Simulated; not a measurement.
# CH₅BTe: a short trajectory

What does CH₅BTe do in its first 50 fs at constant energy, with the temperature set to 500 K?

The runs use an electronic-structure code, Gaussian basis; BLYP/def2-SVP with D3(BJ) with three-body dispersion.

## 1. The relaxed structure

The structure was relaxed beforehand with PBE0-D4/def2-TZVP. Te takes the def2 core potential; no spin-orbit term is included.

SMILES `CB[TeH]`, 8 atoms, charge 0, spin multiplicity 1.

Atoms are counted from 1 here; the program's logs count them from 0.

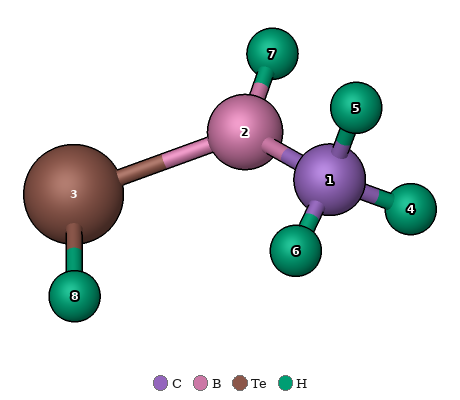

The geometry (carbon purple, boron pink, tellurium brown, hydrogen teal); atoms are numbered from 1 in the order of the file.

## 2. Dynamics

The input, in.yaml:

```yaml
crystal:
  periodic: [false, false, false]
  atoms:
    - {symbol: C, position_ang: [-0.101213, 0.711221, -0.630520]}
    - {symbol: B, position_ang: [-0.029888, 0.104377, 0.798708]}
    - {symbol: Te, position_ang: [0.326373, -1.934938, 1.254671]}
    - {symbol: H, position_ang: [-1.075922, 1.196164, -0.766599]}
    - {symbol: H, position_ang: [0.634312, 1.520440, -0.717235]}
    - {symbol: H, position_ang: [0.054741, 0.010117, -1.450689]}
    - {symbol: H, position_ang: [-0.179428, 0.778536, 1.776023]}
    - {symbol: H, position_ang: [0.463224, -2.443119, -0.320159]}
basis:
  gaussian: {orbitals: def2-SVP}
hamiltonian: {xc: {name: BLYP}, dispersion: d3bjatm}
md: {timestep: 1 fs, n_steps: 50, ensemble: nve, temperature: 500, initial_velocities: maxwell_boltzmann, seed: 485}
```

On the command line:

```
> dft run in.yaml --threads 2 --pin off --events-out ev --progress --plain --max-ram 4352MiB
```

Standard output (excerpt; [...] marks lines left out):

```text
Functional definition: BLYP
  name "BLYP"
  cite "Becke, Phys. Rev. A 38, 3098 (1988) doi:10.1103/PhysRevA.38.3098"
  cite "Lee, Yang & Parr, Phys. Rev. B 37, 785 (1988) doi:10.1103/PhysRevB.37.785"
[...]
922 factors; their error is unknown
[...]
mean field -9083.99407445 eV, -333.8306248839 hartree, gradient 5.8e-5 eV, S^2 0.000000; 0 other end points of the search recorded, 0 dependent functions left out
[...]
reference -9083.99437120 eV, -333.8306357889 hartree; 20, 20 occupied and 59, 59 virtual orbitals, 922 factors
md step     0: t =     0.00 fs  T =   500.0 K  F+E_penalty+E_count = -9084.33095444 eV  E_kin = 0.387780 eV  conserved = -9083.94317444 eV  (26 SCF iters)
[...]
md step    12: t =    12.00 fs  T =   304.2 K  F+E_penalty+E_count = -9084.17577380 eV  E_kin = 0.235896 eV  conserved = -9083.93987821 eV  (29 SCF iters, 3 dispersion substeps)
[...]
md step    24: t =    24.00 fs  T =   164.7 K  F+E_penalty+E_count = -9084.06245062 eV  E_kin = 0.127735 eV  conserved = -9083.93471516 eV  (29 SCF iters, 3 dispersion substeps)
[...]
md step    36: t =    36.00 fs  T =   253.8 K  F+E_penalty+E_count = -9084.13137885 eV  E_kin = 0.196868 eV  conserved = -9083.93451061 eV  (27 SCF iters, 3 dispersion substeps)
[...]
md step    48: t =    48.00 fs  T =   303.8 K  F+E_penalty+E_count = -9084.17295927 eV  E_kin = 0.235607 eV  conserved = -9083.93735233 eV  (28 SCF iters, 3 dispersion substeps)
[...]
md step    49: t =    49.00 fs  T =   381.3 K  F+E_penalty+E_count = -9084.23724002 eV  E_kin = 0.295759 eV  conserved = -9083.94148119 eV  (29 SCF iters, 3 dispersion substeps)
[...]
md step    50: t =    50.00 fs  T =   401.0 K  F+E_penalty+E_count = -9084.25176071 eV  E_kin = 0.311009 eV  conserved = -9083.94075186 eV  (28 SCF iters, 3 dispersion substeps)
Total energy: -9084.25205788 eV, -333.8401056000 hartree
Atom 0 at    -0.099394     0.673850    -0.627535 Å, force    -0.250475     1.109696    -0.245155 eV/Å
Atom 1 at     0.051758     0.125986     0.829753 Å, force    -0.432746    -0.177221    -0.731954 eV/Å
Atom 2 at     0.320724    -1.932724     1.251600 Å, force     0.141810    -0.407647     0.935988 eV/Å
Atom 3 at    -1.205847     0.815439    -0.825858 Å, force     0.381506    -0.169328     0.201670 eV/Å
Atom 4 at     0.267007     1.755561    -0.623624 Å, force    -0.000618    -0.851827    -0.394595 eV/Å
Atom 5 at     0.287818     0.068524    -1.488753 Å, force     0.050780     0.359405     0.444568 eV/Å
Atom 6 at    -0.172643     0.806652     1.783714 Å, force     0.057457     0.238194     0.394897 eV/Å
Atom 7 at     0.538463    -2.450705    -0.303823 Å, force     0.052287    -0.101273    -0.605418 eV/Å
Dipole moment:    -0.034227     0.044574    -0.155325 e Å
```

Wall time 47 s (2 threads of Intel Xeon 6975P-C, shared host).

## 3. Frames and traces

Every 4 steps, with energies from the start:

| time (fs) | T (K) | potential (meV) | conserved (meV) | Te3–H8 (Å) |
| --- | --- | --- | --- | --- |
| 0.0 | 500 | 0.0 | 0.00 | 1.660 |
| 4.0 | 356 | 115.3 | 3.52 | 1.782 |
| 8.0 | 220 | 225.0 | 8.13 | 1.766 |
| 12.0 | 304 | 155.2 | 3.30 | 1.634 |
| 16.0 | 320 | 141.2 | 1.98 | 1.630 |
| 20.0 | 214 | 229.5 | 7.65 | 1.758 |
| 24.0 | 165 | 268.5 | 8.46 | 1.774 |
| 28.0 | 225 | 216.5 | 3.16 | 1.652 |
| 32.0 | 228 | 216.5 | 5.45 | 1.616 |
| 36.0 | 254 | 199.6 | 8.66 | 1.743 |
| 40.0 | 202 | 238.6 | 7.47 | 1.787 |
| 44.0 | 370 | 102.1 | 1.18 | 1.677 |
| 48.0 | 304 | 158.0 | 5.82 | 1.609 |

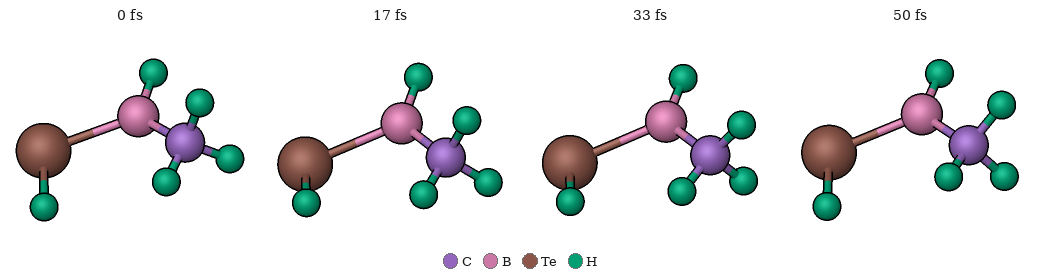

Four frames; sticks are those of the first frame.

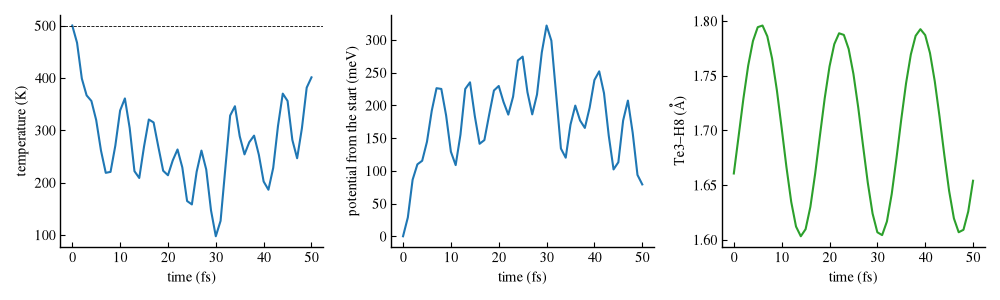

Temperature (the set value dashed), potential energy and the bond that swings most.

Positions (Å) and forces (eV/Å) at 50.0 fs:

```xyz
8

C    -0.099    0.674   -0.628   -0.250    1.110   -0.245
B     0.052    0.126    0.830   -0.433   -0.177   -0.732
Te    0.321   -1.933    1.252    0.142   -0.408    0.936
H    -1.206    0.815   -0.826    0.382   -0.169    0.202
H     0.267    1.756   -0.624   -0.001   -0.852   -0.395
H     0.288    0.069   -1.489    0.051    0.359    0.445
H    -0.173    0.807    1.784    0.057    0.238    0.395
H     0.538   -2.451   -0.304    0.052   -0.101   -0.605
```

## 4. Results

| quantity | value |
| --- | --- |
| length | 50 steps of 1.0 fs |
| temperature, first and last frame | 500, 401 K |
| temperature, second half | mean 260 K, from 97 to 401 K |
| swing of the potential | 322 meV |
| largest change of the conserved energy | 10.58 meV |
| range of Te3–H8 | 1.603 to 1.796 Å |

In words: The temperature starts at 500 K and ranges from 97 to 500 K; in so small a system it swings widely. The conserved energy moves by 10.58 meV, 3.3 % of the potential's swing. Te3–H8 swings most, by 0.19 Å; no bond breaks. A run of 50 fs gives no averages.
